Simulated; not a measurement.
# Sn_C in MgB2C2 (Pnnm): charge-transition levels and formation energies, part 2 of 2

Charge states of Sn_C in MgB2C2 (Pnnm), set against the band edges. Model: a cell of 80 host atoms with 1 C taken out and 1 Sn put in.

Place-levels on PBEsol runs: charge-transition levels and formation energies with image-charge correction and potential alignment at the atomic sites.

So far: Set-up; The runs of each charge state.

### 3. Placing the levels, PBEsol

A charged cell interacts with its images and the background, and its potential has another zero than the host's. place-levels removes the first by a point-charge model, screened by the static dielectric constant since the ions have relaxed around the charge, and the second by comparing potentials at atoms far from the defect.

The host is a run of the defect-free crystal in the same cutoffs, grids and k-points, so that basis and sampling errors cancel in part in the differences. Chemical potentials are energies per atom of C (diamond) and Sn (alpha-Sn (diamond)), run with the same functional and cutoff. Carbon is taken as diamond, which semilocal functionals can put about 0.1 eV an atom over graphite.

levels.point.yaml

```yaml
host:
  run: host.point.run
states: [qm1_M1.point.run, q0.point.run, qp1_M1.point.run]
geometry_from:
  qm1_M1.point.run: qm1_M1.relax.run
  q0.point.run: q0.relax.run
  qp1_M1.point.run: qp1_M1.relax.run
  host.point.run: host.relax.run
chemical_potentials:
  C:
    energy: -246.667945
    dataset: <sha256 of the dataset>
  Sn:
    energy: -5949.752393
    dataset: "<sha256 of the dataset>"
```

The run is started by

```console
$ dft place-levels levels.point.yaml -- --threads 2 --pin off --max-ram 3768MiB
```

Numbers of over 12 decimals in the logs are rounded to 6 here.

The program printed:

```text
[... repeated set-up lines and file paths are left out, and long positions are rounded to six places ...]
(+1/0) 0.072 eV above the valence edge, 1.152 eV under the conduction edge
(0/-1) 1.211 eV above the valence edge, 0.014 eV under the conduction edge
formation energy of charge +1: +6.642 eV with the Fermi level at the valence edge
formation energy of charge 0: +6.714 eV with the Fermi level at the valence edge
formation energy of charge -1: +7.925 eV with the Fermi level at the valence edge
  edges by pbesol of host.levels_from (<dir>), its mesh sampled to repeats of 9.23 Å (the valence edge +0.209 eV and the conduction edge -0.060 eV from those of the host's own run), gap 1.224 eV; the host is sampled to repeats of 9.23 Å
  the defect's cells are sampled to repeats of 9.23 Å, like sampling
  charge +1: -49088.1722 eV with its correction of +0.587 eV, at epsilon [15.98, 10.31, 13.23], aligned at sites: +0.4168 eV, mean over 43 atomic sites at or beyond 4.26 Å from the host's site at [0.5004, 0.2823, 0.6250] by the defect at [0.4971, 0.2826, [...]
  charge 0: +0.000 eV for its dipole among its images, +0.135 omitted
  charge -1: -49070.5922 eV with its correction of -0.318 eV, at epsilon [15.98, 10.31, 13.23], aligned at sites: +0.4891 eV, mean over 43 atomic sites at or beyond 4.26 Å from the host's site at [0.5004, 0.2823, 0.6250] by the defect at [0.4971, 0.2826, [...]
  of states[2] (qp1_M1.point.run): how wide its charge is, is not read beside other atoms or cores, and a band state would take no correction. [...]
  of states[1] (q0.point.run): the far atoms show a dipole or second moment of the defect's charge, for which the correction takes or leaves out 0.135 eV: further moments aren't read, and the relaxed atoms' own pattern can pass for one, so compare a larger [...]
  of states[0] (qm1_M1.point.run): how wide its charge is, is not read beside other atoms or cores, and a band state would take no correction. [...]
Finding the band edges on the unit cell
scf.lower_state_search is light: the run mostly follows only what its SCF or, in some runs, a test of equal spin channels shows. [...]
Engine: dft, aarch64-unknown-linux-gnu
Pseudopotentials: kind: paw
Pseudopotential: Mg, paw, valence charge 10, recommended cutoff 420 eV (normal), Mg.paw, content sha256 <sha256 of the dataset>
Pseudopotential: B, paw, valence charge 3, recommended cutoff 420 eV (normal), B.paw, content sha256 <sha256 of the dataset>
Pseudopotential: C, paw, valence charge 4, recommended cutoff 420 eV (normal), C.paw, content sha256 <sha256 of the dataset>
Functional definition: PBEsol
  name "PBEsol"
  cite "Perdew et al., Phys. Rev. Lett. 100, 136406 (2008) doi:10.1103/PhysRevLett.100.136406"
  cite "Perdew, Burke & Ernzerhof, Phys. Rev. Lett. 77, 3865 (1996) doi:10.1103/PhysRevLett.77.3865"
  parent pbesol
  exchange = pbesol_x
  correlation = pbesol_c
Crystal: 20 atoms, lattice volume = 183.152 Å³
Basis set: ecut = 420 eV, 3581 PW (Γ), exchange–correlation on 120×120×40 points (8 copies of the dense FFT grid, shifted against one another)
Bands: 68, of which v1, the nominal top of the filled ones, is band 48 counted from 1 (47 counted from 0)
Symmetry: 8 space group operations
Space group: P21/c (ITA 14), of the structure as read, at distance tolerance 5.7e-5 Å
k-points: 4
Non-local potential: Mg, projectors of the file, l = 0: 3, l = 1: 2, l = 2: 1
Non-local potential: B, projectors of the file, l = 0: 2, l = 1: 2, l = 2: 1
Non-local potential: C, projectors of the file, l = 0: 2, l = 1: 2, l = 2: 1
PAW form: soft (Blöchl's): semilocal exchange-correlation on the pseudo side does not see the compensation charge
PAW frozen core: Mg, regenerated for the run's functional, and the local potential with it (the file was generated under x = pbe(κ = 0.804, μ = 0.219515), c = pbe(β = 0.066725))
PAW frozen core: B, regenerated for the run's functional, and the local potential with it (the file was generated under x = pbe(κ = 0.804, μ = 0.219515), c = pbe(β = 0.066725))
PAW frozen core: C, regenerated for the run's functional, and the local potential with it (the file was generated under x = pbe(κ = 0.804, μ = 0.219515), c = pbe(β = 0.066725))
PAW one-centre angular grid: Mg, 110 points (default); XC on 64 Gauss nodes
PAW one-centre angular grid: B, 110 points (default); XC on 64 Gauss nodes
PAW one-centre angular grid: C, 110 points (default); XC on 64 Gauss nodes
Initial density: superposition of atomic densities (neutral atoms: chi_scale 0, normalization atom), corrected by the library's trained network
Initial wavefunctions: pseudopotential atomic-orbital guess
Functional: x = pbesol(κ = 0.804, μ = 0.123457), c = pbesol(β = 0.046)
SCF iter   1: F=—  HF=-10845.908616 eV  |F-HF|=—  |Δ(HF+E_count)|=         —  Δρ=6.09e-3  dr2=5.59e-2  ethr=1.77e-3  ⟨swp⟩=5.0  Hψ=1005  notcnv=0  defer=69
all-band conjugate gradients solve this SCF's bands
preconditioner: auto → Resta (q_TF=auto, 2.450 Å⁻¹)  ε∞=4.2  [insulator: Δε(μ)=1.503 eV  Ē_g=12.284 eV  n_scr=48 (ndim 8)  ℏωp=22.0 eV  f_vac=0.003  ε∞_Penn≈4.2]
SCF iter   2: F=—  HF=-10845.898473 eV  |F-HF|=—  |Δ(HF+E_count)|=   1.01e-2  Δρ=3.33e-3  dr2=1.74e-2  ethr=5.83e-5  ⟨swp⟩=2.2  Hψ=350  notcnv=0  defer=72
SCF iter   3: F=—  HF=-10845.895336 eV  |F-HF|=—  |Δ(HF+E_count)|=   3.14e-3  Δρ=5.62e-4  dr2=4.96e-4  ethr=1.81e-5  ⟨swp⟩=2.0  Hψ=322  notcnv=0  defer=72
SCF iter   4: F=—  HF=-10845.895264 eV  |F-HF|=—  |Δ(HF+E_count)|=   7.17e-5  Δρ=1.57e-4  dr2=3.29e-5  ethr=5.16e-7  ⟨swp⟩=2.0  Hψ=342  notcnv=0  defer=63
SCF iter   5: F=—  HF=-10845.895219 eV  |F-HF|=—  |Δ(HF+E_count)|=   4.52e-5  Δρ=3.49e-5  dr2=2.04e-6  ethr=3.42e-8  ⟨swp⟩=2.5  Hψ=441  notcnv=0  defer=58
SCF iter   6: F=—  HF=-10845.895219 eV  |F-HF|=—  |Δ(HF+E_count)|=   4.68e-7  Δρ=1.05e-5  dr2=2.19e-7  ethr=2.13e-9  ⟨swp⟩=2.0  Hψ=399  notcnv=0  defer=58
SCF iter   7: F=-10845.895220 eV  HF=-10845.895220 eV  |F-HF|=3.90e-9  |Δ(HF+E_count)|=   1.47e-7  Δρ=2.62e-6  dr2=1.43e-8  ethr=1.04e-10  ⟨swp⟩=12.8  Hψ=1316  notcnv=0
SCF 1 converged in 7 iterations: F = -10845.895220 eV  dr2 = 1.43e-8
  greatest PAW one-centre occupation: 1.000 electrons in one spin orbital (limit 2), on the Mg atom at site 3 (counted from 0), in its partial waves of l = 0
NSCF: frozen V_eff on 68 k-points
NSCF: frozen V_eff on 68 k-points
[...]
SCF converged after 7 iterations
Free energy (F): -10845.895220 eV
Harris-Foulkes:  -10845.895220 eV  (|F-HF|=3.90e-9)
Internal energy: -10845.895220 eV  (E = F + TS)
E sigma→0 (E₀):  -10845.895220 eV
Fermi energy:    7.939600 eV
--- Per-component energies (eV) ---
  E_band       = -1215.940096
  E_kinetic    = 1425.085364
  E_local      = -7542.428954  (includes V_loc(G=0)·N_el)
  E_nonlocal   = 692.428452
  E_hartree    = 2661.946582
  E_xc         = -759.420238
  E_vxc        = -937.755772  (∫ρ·V_xc dr)
  E_paw        = -2488.516811  (= ΣΔE_a)
  E_vpaw       = -177.164904  (= ΣTr[D̂ρ^β])
  E_aug_tail   = 0.000029  (compensation charges beyond the density's cutoff)
  E_ewald      = -4835.511584
  E_core_change = 0.521941  (= ΣΔE_core)
  E_smearing   = -0.000000  (= −TS)
  E_closure    = 0.000000  (closes the sum)
  Σ components = -10845.895220   (vs F -10845.895220, Δ=0.00e0)
  [band-id]    e_kinetic+e_local+e_nonlocal+2·e_hartree+e_vxc+e_vpaw+e_augmentation_tail = -1215.942621   (vs E_band -1215.940096, Δ=-2.52e-3)
--- Band table (eV) ---
  k-point 0: bands = ["-66.7866", "-66.7866", "-66.7866", "-66.7866", [... 60 left out ...] "16.5349", "16.5468", "16.6599", "16.7680"]
  k-point 1: bands = ["-66.7817", "-66.7817", "-66.7817", "-66.7817", [... 60 left out ...] "16.9754", "17.1280", "17.1280", "17.3677"]
  [... further k-points left out ...]
  band table: 68 of 68 bands, residual norms ≤ 1.0e-3 eV; checked for missing levels (by up to 7 random probe vectors, on a GPU possibly others besides, in at most 1 round, or by a solve in the whole basis): settled at every k-point
Analysis tables were printed to stdout; those that stand in <dir> are files there too
```

The job ended after 1.9 min (2 threads of Arm Neoverse V1, shared host).

Levels between the charges placed, in eV above the valence top:

|  | gap (eV) | (+1/0) | (0/−1) |
| --- | --- | --- | --- |
| PBEsol | 1.22 | 0.07 | 1.21 |

Corrections by state:

| charge | moment (μB) | image terms and alignment (eV) | band filling (eV) | ε used | over the lowest of its charge, as the program ranks them, band filling apart (eV) |
| --- | --- | --- | --- | --- | --- |
| +1 | 1.0 | 0.587 | - | principal values (10.31, 13.23, 15.98) | 0.000 |
| 0 | 0.0 | 0.000 | - | - | 0.000 |
| −1 | 1.0 | -0.318 | - | principal values (10.31, 13.23, 15.98) | 0.000 |

From the program's caveats on the states, each cut to its opening words:

- charge +1 (1 μB), −1 (1 μB): how wide its charge is, is not read beside other atoms or cores, and a band state would take no correction
- charge +1 (1 μB): the far atoms show a dipole or second moment of the defect's charge, for which the correction takes or leaves out 0.051 eV: further moments aren't read, and [...]
- charge +1 (1 μB): flagged: stability check not made
- charge 0: the far atoms show a dipole or second moment of the defect's charge, for which the correction takes or leaves out 0.135 eV: further moments aren't read, and [...]
- charge −1 (1 μB): the far atoms show a dipole or second moment of the defect's charge, for which the correction takes or leaves out 0.239 eV: further moments aren't read, and [...]

Formation energies (eV), elemental references (Δμ(C) = 0.00 eV, Δμ(Sn) = 0.00 eV):

| charge | Fermi level at the valence top | at the conduction bottom |
| --- | --- | --- |
| +1 | 6.64 | 7.87 |
| 0 | 6.71 | 6.71 |
| −1 | 7.92 | 6.70 |

Charge transition levels, in eV, zero at the valence-band top of the host:

|  | conduction bottom | valence top |
| --- | --- | --- |
| Sn_C | 1.22 | 0.00 |

|  | level | energy (eV) |
| --- | --- | --- |
| Sn_C | (+1/0) | 0.07 |
| Sn_C | (0/−1) | 1.21 |

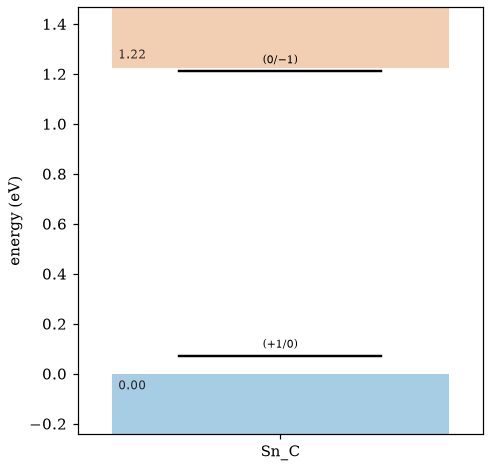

Charge transition levels. Shaded: valence and conduction bands.

### 4. Results

```
gap of the host                                                             : 1.22 eV (PBEsol)
level (plus 1/0)                                                            : 0.07 eV above the valence top
level (0/minus 1)                                                           : 1.21 eV above the valence top
lowest of the charges placed, just above the valence top (0.02 eV)          : +1
lowest of the charges placed, just below the conduction bottom (0.02 eV)    : 0
lowest formation energy at mid-gap of the charges run, elemental references : 6.71 eV
```

What this shows: Of the charges placed (−1, 0 and +1), the lowest changes at 0.07 eV (+1/0) above the valence top, in a gap of 1.22 eV. (+1/0) lies nearer to a band edge than the share of the finite-size correction in it (0.59 eV), and that correction holds for a localised charge alone. (+1/0) and (0/−1) lie 0.07 and 0.01 eV from a band edge, less than the doubt on such levels. Charges above +1 were not placed, so these runs say nothing of levels that involve them. States placed: +1 at 1 μB; 0 at 0 μB; −1 at 1 μB. Other spin states or structures, where not listed, weren't placed. At charge −1, 0 and +1 the atom put in ends up to 1.3 Å from its starting place, so the name tells the start alone and the levels can join different sites. Sn is taken at its element; compounds, which aren't counted here, bound the chemical potentials and would shift these formation energies. What this leaves open: one k-point off the zone centre stands for the whole zone; the images are only 8.5 Å apart; PBEsol makes the gap too small and tends to spread out bound carriers; spin–orbit coupling, which can matter with heavy atoms, is left out.

[Logs are printed without paths, hosts, clocks, repeated set-up lines and the standing remarks that a program may print on its own settings, such as how far it seeks lower states.]

[Hosts, paths, dates, database ids (printed as entryN), source tags and the programs' standing remarks are cut or masked in the printed files.]

[Where a table of states has a column of steps, it counts the stored structures, which are thinned; the runs took as many ionic steps or more.]

[A defect's name tells the site on which it was built; relaxed atoms can leave that site.]

[For some hosts the program warned that the k-mesh of the response run may be too coarse for force constants and the static dielectric constant; such warnings are not shown here.]
